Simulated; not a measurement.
## Molecular dynamics, with input and output: C$_{2}$H$_{8}$AlN (part 1 of 2)

The run: molecular dynamics of C$_{2}$H$_{8}$AlN, SMILES CC[NH][AlH2]. Method and program: RKS r2SCAN/6-31G*.

The geometry comes from this level: PBE0-D4/def2-TZVP. Figures and captions count atoms from 1; the log counts them from 0 in places.

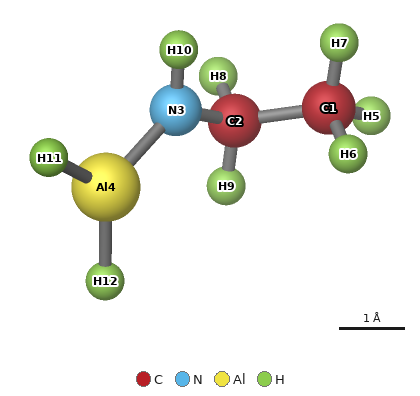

Fig. 1: The input geometry (ball-and-stick view, seen at a tilt; atoms are numbered from 1 in the order of the input). Sticks mark near contacts.

**Summary**

```csv
quantity,value
outcome,finished
mean temperature over the second half,223 K
trajectory,"30 steps, 15 fs"
ensemble,nvt_nose_hoover
temperature in the input,500 K
time step,0.5 fs
potential energy (last step),−10287.8454 eV
SCF solution under orbital rotations (last step),stable
largest force (length of the vector) (last step),3.138 eV/Å
dipole moment (last step),1.60 D
hardware,"2 threads of Arm Neoverse V1, 23 GiB of memory available, shared host"
wall time,91 s (CPU time 3 min)
peak memory,0.18 GiB
```

**Remarks**

So short a trajectory is not equilibrated. The temperature stays far from the 500 K of the thermostat over the second half: the run isn't equilibrated.

**Input**
```yaml
crystal:
  periodic: [false, false, false]
  atoms:
    - {symbol: C, position_ang: [-0.012109, 1.708684, -0.160785]}
    - {symbol: C, position_ang: [-0.638360, 0.403250, 0.298086]}
    - {symbol: N, position_ang: [0.330026, -0.655095, 0.500403]}
    - {symbol: Al, position_ang: [0.469141, -2.198089, -0.351412]}
    - {symbol: H, position_ang: [-0.771530, 2.483749, -0.295236]}
    - {symbol: H, position_ang: [0.515070, 1.572000, -1.108003]}
    - {symbol: H, position_ang: [0.710740, 2.073480, 0.574854]}
    - {symbol: H, position_ang: [-1.212961, 0.582477, 1.217170]}
    - {symbol: H, position_ang: [-1.363165, 0.064726, -0.449662]}
    - {symbol: H, position_ang: [1.000880, -0.415067, 1.217355]}
    - {symbol: H, position_ang: [1.648630, -3.167432, 0.070624]}
    - {symbol: H, position_ang: [-0.599462, -2.507983, -1.479493]}
basis:
  gaussian: {orbitals: "6-31G*"}
hamiltonian: {xc: {name: r2SCAN}}
md: {timestep: 0.5 fs, n_steps: 30, ensemble: nvt_nose_hoover, temperature: 500, initial_velocities: maxwell_boltzmann, seed: 886}
```

Run as:
```bash
dft run in.yaml --threads 2 --pin off --events-out ev --progress --plain --max-ram 4352MiB
```

**The program's output**
```
Functional definition: r2SCAN
  name "r2SCAN"
  cite "Furness, Kaplan, Ning, Perdew & Sun, J. Phys. Chem. Lett. 11, 8208 (2020) doi:10.1021/acs.jpclett.0c02405"
  cite "Furness, Kaplan, Ning, Perdew & Sun, J. Phys. Chem. Lett. 11, 9248 (2020) doi:10.1021/acs.jpclett.0c03077"
  parent r2scan
  parameter k0 = 0.174
  parameter k1 = 0.065
  parameter a1 = 4.9479
  exchange = r2scan_x(k0 = k0, k1 = k1, a1 = a1)
  correlation = r2scan_c
1078 factors; their error is unknown
mean field evaluation 1: about -10278.6500 eV, gradient 6.5e1 eV
mean field evaluation 2: about -10242.0007 eV, gradient 1.2e2 eV
mean field evaluation 4: about -10288.0463 eV, gradient 8.6e0 eV
mean field evaluation 8: about -10288.2356 eV, gradient 2.1e-1 eV
mean field evaluation 16: about -10288.1748 eV, gradient 1.5e-4 eV
mean field -10288.17481232 eV, -378.0834507775 hartree, gradient 1.8e-5 eV, S^2 0.000000; 0 other end points of the search recorded, 0 dependent functions left out
the calculation of the forces begins
reference -10288.17482600 eV, -378.0834512801 hartree; 20, 20 occupied and 60, 60 virtual orbitals, 1078 factors
md step     0: t =     0.00 fs  T =   500.0 K  F+E_penalty+E_count = -10288.17481232 eV  E_kin = 0.646300 eV  conserved = -10287.52851233 eV  (27 SCF iters)
these checks for a lower state are left out or cut short: starts, cluster_reference, orbital_swaps, neighbouring_geometries, increment
1078 factors; their error is unknown
mean field -10288.14887155 eV, -378.0824974716 hartree, gradient 8.8e-6 eV, S^2 0.000000; 0 other end points of the search recorded, 0 dependent functions left out
the calculation of the forces begins
reference -10288.14888524 eV, -378.0824979746 hartree; 20, 20 occupied and 60, 60 virtual orbitals, 1078 factors
md step     1: t =     0.50 fs  T =   480.1 K  F+E_penalty+E_count = -10288.14887155 eV  E_kin = 0.620572 eV  conserved = -10287.52829968 eV  (30 SCF iters)
[... from here on the SCF iterations and repeated set-up lines of each step are left out, up to the last step ...]
md step     2: t =     1.00 fs  T =   434.1 K  F+E_penalty+E_count = -10288.08826926 eV  E_kin = 0.561071 eV  conserved = -10287.52719955 eV  (30 SCF iters)
md step     3: t =     1.50 fs  T =   376.0 K  F+E_penalty+E_count = -10288.01148045 eV  E_kin = 0.485996 eV  conserved = -10287.52549078 eV  (30 SCF iters)
md step     4: t =     2.00 fs  T =   326.0 K  F+E_penalty+E_count = -10287.94545961 eV  E_kin = 0.421449 eV  conserved = -10287.52402720 eV  (30 SCF iters)
md step     5: t =     2.50 fs  T =   300.9 K  F+E_penalty+E_count = -10287.91264963 eV  E_kin = 0.388950 eV  conserved = -10287.52373148 eV  (30 SCF iters)
md step     6: t =     3.00 fs  T =   303.9 K  F+E_penalty+E_count = -10287.91757269 eV  E_kin = 0.392867 eV  conserved = -10287.52476042 eV  (30 SCF iters)
md step     7: t =     3.50 fs  T =   323.6 K  F+E_penalty+E_count = -10287.94460060 eV  E_kin = 0.418349 eV  conserved = -10287.52633775 eV  (30 SCF iters)
md step     8: t =     4.00 fs  T =   341.8 K  F+E_penalty+E_count = -10287.96914604 eV  E_kin = 0.441778 eV  conserved = -10287.52749552 eV  (30 SCF iters)
md step     9: t =     4.50 fs  T =   343.9 K  F+E_penalty+E_count = -10287.97208930 eV  E_kin = 0.444480 eV  conserved = -10287.52778584 eV  (31 SCF iters)
md step    10: t =     5.00 fs  T =   324.9 K  F+E_penalty+E_count = -10287.94711268 eV  E_kin = 0.420008 eV  conserved = -10287.52733587 eV  (30 SCF iters)
md step    11: t =     5.50 fs  T =   288.8 K  F+E_penalty+E_count = -10287.89952740 eV  E_kin = 0.373307 eV  conserved = -10287.52650906 eV  (31 SCF iters)
md step    12: t =     6.00 fs  T =   244.3 K  F+E_penalty+E_count = -10287.84107224 eV  E_kin = 0.315778 eV  conserved = -10287.52563976 eV  (31 SCF iters)
md step    13: t =     6.50 fs  T =   201.3 K  F+E_penalty+E_count = -10287.78476296 eV  E_kin = 0.260230 eV  conserved = -10287.52493443 eV  (31 SCF iters)
md step    14: t =     7.00 fs  T =   168.2 K  F+E_penalty+E_count = -10287.74147664 eV  E_kin = 0.217444 eV  conserved = -10287.52448700 eV  (31 SCF iters)
md step    15: t =     7.50 fs  T =   150.4 K  F+E_penalty+E_count = -10287.71825606 eV  E_kin = 0.194443 eV  conserved = -10287.52431895 eV  (31 SCF iters)
md step    16: t =     8.00 fs  T =   150.1 K  F+E_penalty+E_count = -10287.71780834 eV  E_kin = 0.193961 eV  conserved = -10287.52441028 eV  (31 SCF iters)
md step    17: t =     8.50 fs  T =   166.0 K  F+E_penalty+E_count = -10287.73872661 eV  E_kin = 0.214634 eV  conserved = -10287.52472106 eV  (47 SCF iters)
md step    18: t =     9.00 fs  T =   194.7 K  F+E_penalty+E_count = -10287.77610542 eV  E_kin = 0.251615 eV  conserved = -10287.52520306 eV  (31 SCF iters)
md step    19: t =     9.50 fs  T =   230.0 K  F+E_penalty+E_count = -10287.82234096 eV  E_kin = 0.297352 eV  conserved = -10287.52580823 eV  (31 SCF iters)
md step    20: t =    10.00 fs  T =   264.9 K  F+E_penalty+E_count = -10287.86799251 eV  E_kin = 0.342462 eV  conserved = -10287.52648299 eV  (31 SCF iters)
md step    21: t =    10.50 fs  T =   291.5 K  F+E_penalty+E_count = -10287.90277971 eV  E_kin = 0.376749 eV  conserved = -10287.52714082 eV  (31 SCF iters)
md step    22: t =    11.00 fs  T =   302.3 K  F+E_penalty+E_count = -10287.91712351 eV  E_kin = 0.390799 eV  conserved = -10287.52761246 eV  (31 SCF iters)
md step    23: t =    11.50 fs  T =   293.0 K  F+E_penalty+E_count = -10287.90488472 eV  E_kin = 0.378727 eV  conserved = -10287.52762987 eV  (31 SCF iters)
md step    24: t =    12.00 fs  T =   264.6 K  F+E_penalty+E_count = -10287.86731695 eV  E_kin = 0.342014 eV  conserved = -10287.52695666 eV  (31 SCF iters)
md step    25: t =    12.50 fs  T =   226.2 K  F+E_penalty+E_count = -10287.81617541 eV  E_kin = 0.292322 eV  conserved = -10287.52567389 eV  (31 SCF iters)
md step    26: t =    13.00 fs  T =   192.9 K  F+E_penalty+E_count = -10287.77181696 eV  E_kin = 0.249387 eV  conserved = -10287.52439970 eV  (30 SCF iters)
md step    27: t =    13.50 fs  T =   179.4 K  F+E_penalty+E_count = -10287.75374462 eV  E_kin = 0.231893 eV  conserved = -10287.52396221 eV  (31 SCF iters)
md step    28: t =    14.00 fs  T =   190.5 K  F+E_penalty+E_count = -10287.76857917 eV  E_kin = 0.246178 eV  conserved = -10287.52465958 eV  (30 SCF iters)
md step    29: t =    14.50 fs  T =   218.4 K  F+E_penalty+E_count = -10287.80579207 eV  E_kin = 0.282269 eV  conserved = -10287.52595324 eV  (30 SCF iters)
these checks for a lower state are left out or cut short: starts, cluster_reference, orbital_swaps, neighbouring_geometries, increment
1078 factors; their error is unknown
mean field -10287.84538002 eV, -378.0713443636 hartree, gradient 1.0e-5 eV, S^2 0.000000; 0 other end points of the search recorded, 0 dependent functions left out
the calculation of the forces begins
reference -10287.84539363 eV, -378.0713448637 hartree; 20, 20 occupied and 60, 60 virtual orbitals, 1078 factors
1078 factors; their error is unknown
mean field evaluation 256: about -10287.8454 eV, gradient 1.9e-4 eV
mean field -10287.84538002 eV, -378.0713443636 hartree, gradient 1.0e-5 eV, S^2 0.000000; 1 other end points of the search recorded, 0 dependent functions left out
the calculation of the forces begins
reference -10287.84539363 eV, -378.0713448637 hartree; 20, 20 occupied and 60, 60 virtual orbitals, 1078 factors
md step    30: t =    15.00 fs  T =   248.3 K  F+E_penalty+E_count = -10287.84538002 eV  E_kin = 0.321004 eV  conserved = -10287.52700985 eV  (48 SCF iters)
```

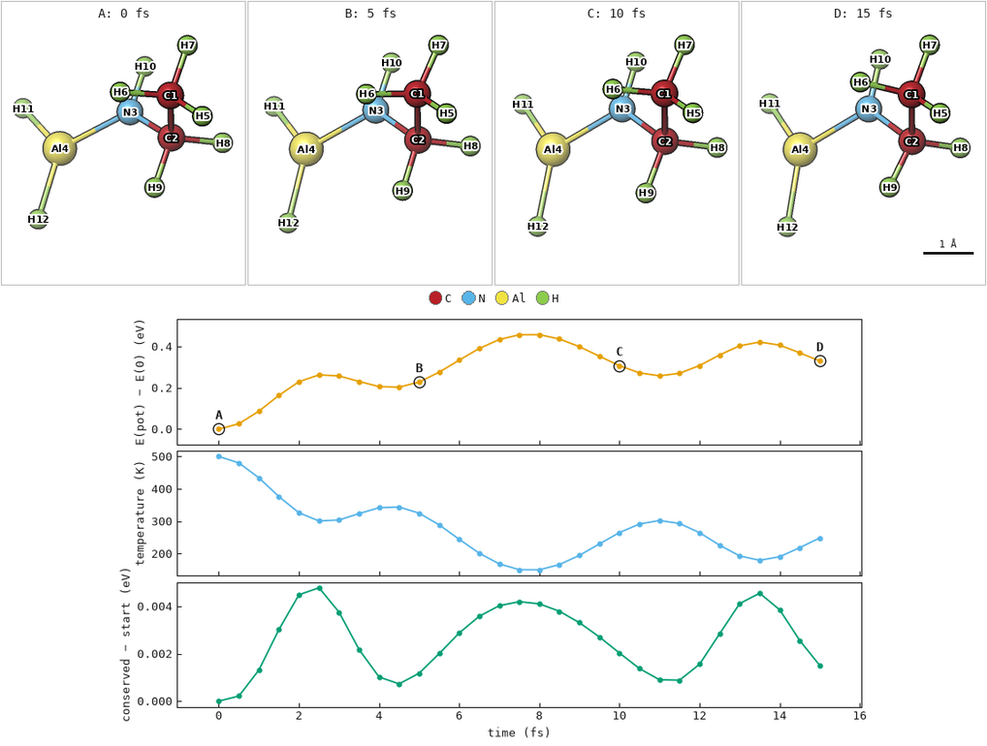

Fig. 2: Frames of the molecular dynamics (ball-and-stick, seen at a tilt) above the curves, on which the letters mark them. The trajectory kept here has 31 frames over 15 fs. The temperature starts at 500 K, ranges from 150 to 500 K and averages 223 K over the second half. The potential energy ends 0.329 eV above its first value. The conserved quantity stays within 0.0048 eV. After an unweighted best fit of the last frame on the first, the root-mean-square displacement is 0.18 Å, and H12 has moved furthest (0.32 Å).

```
Total energy: -10287.84539363 eV, -378.0713448637 hartree
Atom 0 at     0.001921     1.717649    -0.121504 Å, force     0.016964    -0.774305     0.491760 eV/Å
Atom 1 at    -0.705787     0.376132     0.272032 Å, force     3.023777     0.581245     0.606734 eV/Å
Atom 2 at     0.383329    -0.611107     0.475255 Å, force    -0.039176    -0.123721    -0.039264 eV/Å
Atom 3 at     0.454992    -2.202133    -0.359669 Å, force     0.321152     0.005253     0.962821 eV/Å
Atom 4 at    -0.688478     2.529583    -0.344252 Å, force    -0.030472     0.221565    -0.155682 eV/Å
Atom 5 at     0.724531     1.531641    -0.929439 Å, force    -0.607051    -0.038803    -0.416229 eV/Å
Atom 6 at     0.697654     2.028145     0.677133 Å, force    -0.536783     0.073616     0.313668 eV/Å
Atom 7 at    -1.285313     0.419966     1.188571 Å, force    -0.422030     0.484075     0.241734 eV/Å
Atom 8 at    -1.284459    -0.040056    -0.505346 Å, force    -1.183997    -0.120811    -1.144620 eV/Å
Atom 9 at     1.138082    -0.237419     1.078786 Å, force    -0.620247    -0.445669    -0.437178 eV/Å
Atom 10 at     1.662709    -3.076040     0.217672 Å, force     0.028344    -0.063288    -0.302816 eV/Å
Atom 11 at    -0.762210    -2.756556    -1.222657 Å, force     0.049520     0.200843    -0.120927 eV/Å
Dipole moment:    -0.010240     0.333647     0.001864 e Å
```

**Trajectory as extended XYZ (Å, eV, eV/Å), 31 frames, from step=0 to step=30**
```
12
Properties=species:S:1:pos:R:3:forces:R:3 step=0 time_fs=0.0 energy=-10288.17481 temperature=500.0
C    -0.0121    1.7087   -0.1608    0.0624   0.0941  -0.0385
C    -0.6384    0.4032    0.2981   -0.2081   0.0706  -0.0071
N     0.3300   -0.6551    0.5004   -0.0018  -0.0270  -0.0079
Al    0.4691   -2.1981   -0.3514    0.0223  -0.2593  -0.1544
H    -0.7715    2.4837   -0.2952   -0.1032   0.1056  -0.0131
H     0.5151    1.5720   -1.1080    0.0722  -0.0268  -0.1256
H     0.7107    2.0735    0.5749    0.1041   0.0564   0.0999
H    -1.2130    0.5825    1.2172   -0.0731   0.0198   0.1494
H    -1.3632    0.0647   -0.4497   -0.0704  -0.0633  -0.0903
H     1.0009   -0.4151    1.2174    0.1834   0.0830   0.2093
H     1.6486   -3.1674    0.0706    0.0816  -0.0466   0.0415
H    -0.5995   -2.5080   -1.4795   -0.0694  -0.0065  -0.0631
12
Properties=species:S:1:pos:R:3:forces:R:3 step=1 time_fs=0.5 energy=-10288.14887 temperature=480.1
C    -0.0090    1.7111   -0.1594   -0.0476  -0.1685   0.0818
C    -0.6438    0.3967    0.2970    0.6278   0.6697   0.4193
N     0.3338   -0.6533    0.5001   -0.3164  -0.1356  -0.2571
Al    0.4685   -2.1980   -0.3522    0.0330  -0.2214  -0.0749
H    -0.7592    2.4865   -0.3022   -0.2744   0.2109  -0.0029
H     0.5085    1.5699   -1.1078    0.2132  -0.0319  -0.1620
H     0.7042    2.0779    0.5850    0.1444   0.0155   0.0372
H    -1.2195    0.5839    1.2055   -0.1377   0.0103   0.3921
H    -1.3534    0.0753   -0.4322   -0.6699  -0.4137  -0.8052
H     0.9996   -0.4055    1.2089    0.4015   0.1423   0.4301
H     1.6455   -3.1612    0.0801    0.1160  -0.0767   0.0329
H    -0.6051   -2.5202   -1.4684   -0.0897  -0.0009  -0.0913
12
Properties=species:S:1:pos:R:3:forces:R:3 step=2 time_fs=1.0 energy=-10288.08827 temperature=434.1
C    -0.0058    1.7135   -0.1580   -0.1540  -0.3988   0.1870
C    -0.6491    0.3903    0.2959    1.4898   1.2543   0.9136
N     0.3375   -0.6514    0.4998   -0.5960  -0.2301  -0.4638
Al    0.4679   -2.1979   -0.3530    0.0442  -0.1874   0.0006
H    -0.7474    2.4897   -0.3091   -0.4237   0.2988   0.0083
H     0.5024    1.5677   -1.1079    0.3417  -0.0360  -0.1820
H     0.6979    2.0823    0.5953    0.1751  -0.0290  -0.0326
H    -1.2264    0.5854    1.1948   -0.1914   0.0003   0.6102
H    -1.3452    0.0849   -0.4167   -1.3046  -0.7657  -1.5550
H     0.9993   -0.3955    1.2015    0.5783   0.1917   0.6049
H     1.6426   -3.1552    0.0897    0.1464  -0.1035   0.0233
H    -0.6110   -2.5324   -1.4575   -0.1059   0.0054  -0.1146
12
Properties=species:S:1:pos:R:3:forces:R:3 step=3 time_fs=1.5 energy=-10288.01148 temperature=376.0
C    -0.0027    1.7158   -0.1566   -0.2634  -0.5860   0.2659
C    -0.6541    0.3842    0.2951    2.2551   1.7750   1.3750
N     0.3410   -0.6497    0.4995   -0.8104  -0.2977  -0.5984
Al    0.4672   -2.1978   -0.3538    0.0558  -0.1590   0.0711
H    -0.7367    2.4937   -0.3161   -0.5385   0.3567   0.0229
H     0.4971    1.5654   -1.1085    0.4521  -0.0379  -0.1793
H     0.6921    2.0866    0.6055    0.1975  -0.0749  -0.1062
H    -1.2338    0.5869    1.1856   -0.2254  -0.0141   0.7846
H    -1.3401    0.0927   -0.4049   -1.8641  -1.0673  -2.2211
H     1.0004   -0.3851    1.1955    0.6866   0.2184   0.7054
H     1.6401   -3.1494    0.0993    0.1717  -0.1261   0.0124
H    -0.6172   -2.5446   -1.4469   -0.1170   0.0128  -0.1323
12
Properties=species:S:1:pos:R:3:forces:R:3 step=4 time_fs=2.0 energy=-10287.94546 temperature=326.0
C     0.0003    1.7180   -0.1551   -0.3817  -0.7228   0.3095
C    -0.6586    0.3784    0.2945    2.7755   2.1781   1.6724
N     0.3445   -0.6480    0.4990   -0.9378  -0.3284  -0.6413
Al    0.4666   -2.1978   -0.3545    0.0676  -0.1377   0.1361
H    -0.7273    2.4985   -0.3229   -0.6099   0.3751   0.0430
H     0.4929    1.5630   -1.1096    0.5399  -0.0361  -0.1500
H     0.6867    2.0908    0.6154    0.2135  -0.1199  -0.1799
H    -1.2417    0.5884    1.1782   -0.2324  -0.0368   0.9002
H    -1.3395    0.0979   -0.3984   -2.2120  -1.2614  -2.6593
H     1.0031   -0.3742    1.1912    0.7087   0.2120   0.7135
H     1.6380   -3.1440    0.1090    0.1910  -0.1438  -0.0001
H    -0.6236   -2.5568   -1.4366   -0.1224   0.0215  -0.1440
12
Properties=species:S:1:pos:R:3:forces:R:3 step=5 time_fs=2.5 energy=-10287.91265 temperature=300.9
C     0.0033    1.7201   -0.1535   -0.5123  -0.8070   0.3122
C    -0.6626    0.3730    0.2942    2.9353   2.4285   1.6998
N     0.3478   -0.6463    0.4984   -0.9717  -0.3178  -0.5891
Al    0.4660   -2.1977   -0.3553    0.0793  -0.1242   0.1950
H    -0.7194    2.5042   -0.3297   -0.6336   0.3489   0.0701
H     0.4900    1.5606   -1.1109    0.6030  -0.0296  -0.0931
H     0.6819    2.0947    0.6249    0.2250  -0.1619  -0.2497
H    -1.2501    0.5897    1.1730   -0.2081  -0.0705   0.9473
H    -1.3442    0.1000   -0.3983   -2.2406  -1.3096  -2.7562
H     1.0075   -0.3627    1.1887    0.6415   0.1675   0.6275
H     1.6364   -3.1388    0.1186    0.2038  -0.1560  -0.0145
H    -0.6303   -2.5689   -1.4267   -0.1215   0.0317  -0.1495
12
Properties=species:S:1:pos:R:3:forces:R:3 step=6 time_fs=3.0 energy=-10287.91757 temperature=303.9
C     0.0061    1.7220   -0.1519   -0.6556  -0.8421   0.2735
C    -0.6660    0.3681    0.2943    2.7118   2.5277   1.4346
N     0.3509   -0.6447    0.4977   -0.9226  -0.2686  -0.4558
Al    0.4653   -2.1977   -0.3561    0.0907  -0.1190   0.2480
H    -0.7129    2.5107   -0.3363   -0.6109   0.2790   0.1045
H     0.4885    1.5580   -1.1126    0.6410  -0.0182  -0.0112
H     0.6776    2.0981    0.6338    0.2335  -0.1991  -0.3120
H    -1.2590    0.5909    1.1700   -0.1520  -0.1163   0.9237
H    -1.3542    0.0991   -0.4048   -1.9293  -1.2118  -2.4879
H     1.0135   -0.3509    1.1876    0.4979   0.0874   0.4624
H     1.6352   -3.1341    0.1282    0.2096  -0.1625  -0.0308
H    -0.6373   -2.5810   -1.4171   -0.1141   0.0436  -0.1490
12
Properties=species:S:1:pos:R:3:forces:R:3 step=7 time_fs=3.5 energy=-10287.94460 temperature=323.6
C     0.0089    1.7237   -0.1502   -0.8093  -0.8365   0.1969
C    -0.6688    0.3638    0.2947    2.1886   2.5130   0.9501
N     0.3539   -0.6431    0.4969   -0.8145  -0.1896  -0.2684
Al    0.4647   -2.1977   -0.3568    0.1014  -0.1217   0.2954
H    -0.7079    2.5179   -0.3427   -0.5480   0.1718   0.1452
H     0.4886    1.5555   -1.1142    0.6553  -0.0021   0.0901
H     0.6738    2.1012    0.6420    0.2404  -0.2301  -0.3634
H    -1.2683    0.5918    1.1693   -0.0674  -0.1732   0.8347
H    -1.3689    0.0952   -0.4172   -1.3572  -1.0055  -1.9334
H     1.0206   -0.3388    1.1876    0.3025  -0.0196   0.2450
H     1.6345   -3.1297    0.1378    0.2085  -0.1633  -0.0493
H    -0.6446   -2.5929   -1.4078   -0.1005   0.0570  -0.1429
12
Properties=species:S:1:pos:R:3:forces:R:3 step=8 time_fs=4.0 energy=-10287.96915 temperature=341.8
C     0.0115    1.7253   -0.1485   -0.9682  -0.8021   0.0904
C    -0.6712    0.3599    0.2953    1.5098   2.4360   0.3712
N     0.3567   -0.6416    0.4961   -0.6775  -0.0935  -0.0596
Al    0.4641   -2.1977   -0.3575    0.1114  -0.1313   0.3379
H    -0.7043    2.5255   -0.3487   -0.4552   0.0381   0.1898
H     0.4902    1.5529   -1.1156    0.6487   0.0175   0.2032
H     0.6707    2.1036    0.6493    0.2463  -0.2544  -0.4016
H    -1.2778    0.5924    1.1706    0.0389  -0.2378   0.6921
H    -1.3868    0.0890   -0.4342   -0.6586  -0.7449  -1.2289
H     1.0285   -0.3268    1.1882    0.0846  -0.1406   0.0073
H     1.6344   -3.1257    0.1472    0.2007  -0.1588  -0.0698
H    -0.6521   -2.6047   -1.3989   -0.0809   0.0719  -0.1320
```
